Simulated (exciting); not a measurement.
# The I L₃ absorption edge of CsI, electron and core hole interacting

CsI (space group Fm3̄m, No. 225), with a = 7.810 Å. The absorbing I atom has six Cs at 3.91 Å as nearest neighbours. The all-electron program exciting solved the Bethe–Salpeter equation for the I L₃ edge on LDA bands, with 52 empty bands on 3 × 3 × 3 k-points and a Lorentzian half width of 1.54 eV. The legend names which part of the interaction between the excited electron and the core hole is kept.

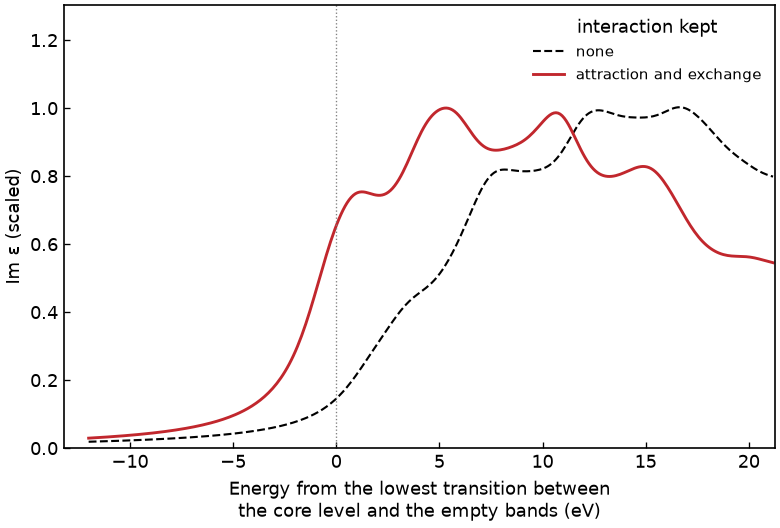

In the range drawn the curve without any interaction is highest at 12.7 and 16.6 eV, the one with the full interaction at 5.3 and 10.6 eV. Of the absorption drawn, the part below 3 eV rises from 8 to 21 %: the attraction between the electron and the hole moves weight down. The first bright line lies 1.0 eV below the plot's zero: there the electron is bound to the core hole, though the broadening merges the line with its neighbours. On 27 k-points such energies aren't converged. Leaving out the exchange part of the interaction changes the curve by at most 1 % of its height. Fine structure above the first lines is partly a ripple of the mesh. The computed onset is no measured edge energy, so only energy differences are shown. This is not the usual form of CsI, which has the space group Pm3̄m.

Measured cost of this study's runs, whether or not they are used above (exciting, LDA, LAPW, CsI, 2 atoms, k-mesh 3×3×3), on shared hosts:

| run | empty bands | hardware | runs | wall time |
| --- | --- | --- | --- | --- |
| SCF | – | 4 MPI ranks of Intel Xeon at 2.50GHz (Skylake/Cascade Lake) | 2 | 81 s to 1.9 min each |
| core-level BSE | 52 | 4 MPI ranks of Intel Xeon at 2.50GHz (Skylake/Cascade Lake) | 1 | 51 min |
| independent-particle core spectrum, from stored matrix elements | 52 | 4 threads of Intel Xeon at 2.50GHz (Skylake/Cascade Lake) | 1 | 6 s |
| core-level BSE without exchange, from stored matrix elements | 52 | 4 threads of Intel Xeon at 2.50GHz (Skylake/Cascade Lake) | 1 | 7.6 min |

Each time is that of one step. Some steps read the files of earlier runs, which need not all be listed here.
